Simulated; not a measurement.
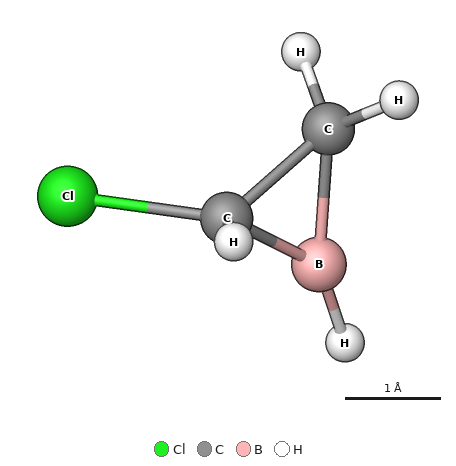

*The structure (ball-and-stick view, seen at a tilt).*

C₂H₄BCl: single-point calculation

- system: C₂H₄BCl
- method: RKS r2SCAN-D4/def2-TZVPP

The geometry is a minimum found at another level. The geometry comes from this level: PBE0-D4/def2-TZVP.

### The input
```yaml
crystal:
  periodic: [false, false, false]
  atoms:
    - {symbol: Cl, position_ang: [-1.382448, 1.261877, -1.174383]}
    - {symbol: C, position_ang: [0.082570, 0.439754, -0.638868]}
    - {symbol: B, position_ang: [0.361698, 0.458151, 0.862554]}
    - {symbol: C, position_ang: [-0.055625, -0.841005, 0.188314]}
    - {symbol: H, position_ang: [0.845554, 0.437297, -1.407311]}
    - {symbol: H, position_ang: [0.533463, 1.099053, 1.841012]}
    - {symbol: H, position_ang: [0.659710, -1.615376, -0.074557]}
    - {symbol: H, position_ang: [-1.044923, -1.239751, 0.403249]}
basis:
  gaussian: {orbitals: def2-TZVPP}
hamiltonian: {xc: r2scan, dispersion: d4}
```

Machine: 2 threads of Arm Neoverse V2, 23 GiB of memory available, shared host.

Launch command:
```bash
dft run in.yaml --threads 2 --pin off --events-out ev --progress --plain --max-ram 4352MiB
```

### Log
```
Functional definition: r2SCAN
  name "r2SCAN"
  cite "Furness, Kaplan, Ning, Perdew & Sun, J. Phys. Chem. Lett. 11, 8208 (2020) doi:10.1021/acs.jpclett.0c02405"
  cite "Furness, Kaplan, Ning, Perdew & Sun, J. Phys. Chem. Lett. 11, 9248 (2020) doi:10.1021/acs.jpclett.0c03077"
  parent r2scan
  parameter k0 = 0.174
  parameter k1 = 0.065
  parameter a1 = 4.9479
  exchange = r2scan_x(k0 = k0, k1 = k1, a1 = a1)
  correlation = r2scan_c
1059 factors; their error is unknown
mean field evaluation 1: about -15324.8168 eV, gradient 6.6e1 eV
mean field evaluation 2: about -15306.6302 eV, gradient 1.0e2 eV
mean field evaluation 4: about -15335.0058 eV, gradient 6.4e0 eV
mean field evaluation 8: about -15335.0658 eV, gradient 5.7e-1 eV
mean field evaluation 16: about -15335.0663 eV, gradient 4.3e-5 eV
mean field -15335.06628009 eV, -563.5532913122 hartree, gradient 1.6e-5 eV, S^2 0.000000; 0 other end points of the search recorded, 0 dependent functions left out
reference -15335.06629160 eV, -563.5532917351 hartree; 19, 19 occupied and 172, 172 virtual orbitals, 1059 factors
Total energy: -15335.10018069 eV, -563.5545371360 hartree
```

### Summary

| quantity | value |
| --- | --- |
| outcome | converged |
| total energy | −15335.1002 eV |
| mean-field energy | −15335.0663 eV |
| dispersion energy | −0.0339 eV |
| SCF solution under orbital rotations | stable |
| wall time | 3.9 s (CPU time 7.4 s) |
| peak memory | 0.21 GiB |
